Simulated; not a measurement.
# Heat capacity of AlP from its phonons

AlP in the cubic space group F4̄3m, with a = 5.434 Å. The phonons behind the curve were computed with LDA from force constants that density-functional perturbation theory gave on 4 × 4 × 4 wavevectors (a plane-wave cutoff of 420 eV and 8 × 8 × 8 k-points), at the computed lattice constants.

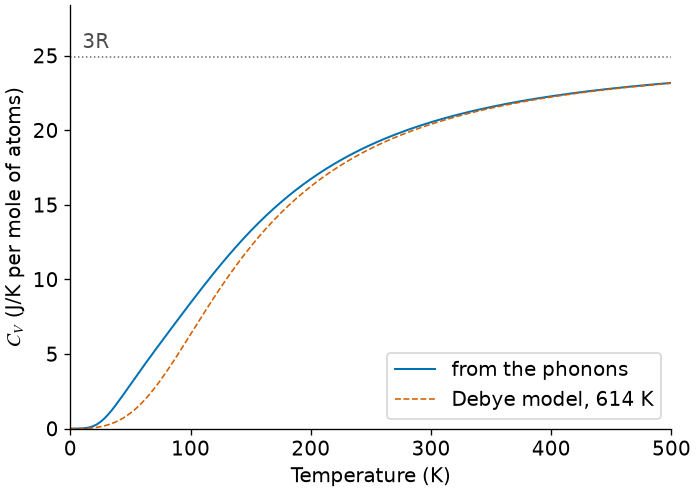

At 300 K the heat capacity is 20.5 J/K per mole of atoms, 82 % of the classical 3R = 24.9. It passes half of the classical value at 141 K. The highest phonon frequency is 494 cm⁻¹, which corresponds to 711 K: far below that temperature the stiffest modes are hardly excited. The dashed line is a Debye model with 614 K, taken from the second moment of the spectrum. It departs most near 72 K, where it is 2.5 J/K lower than the sum over the computed modes. All of this is harmonic, at constant volume.

The run (DFPT phonons, LDA, AlP, 2 atoms, k-mesh 8×8×8, cutoff 420 eV, q-mesh 4×4×4) took 37 s on 4 threads of Arm Neoverse V1, shared host.
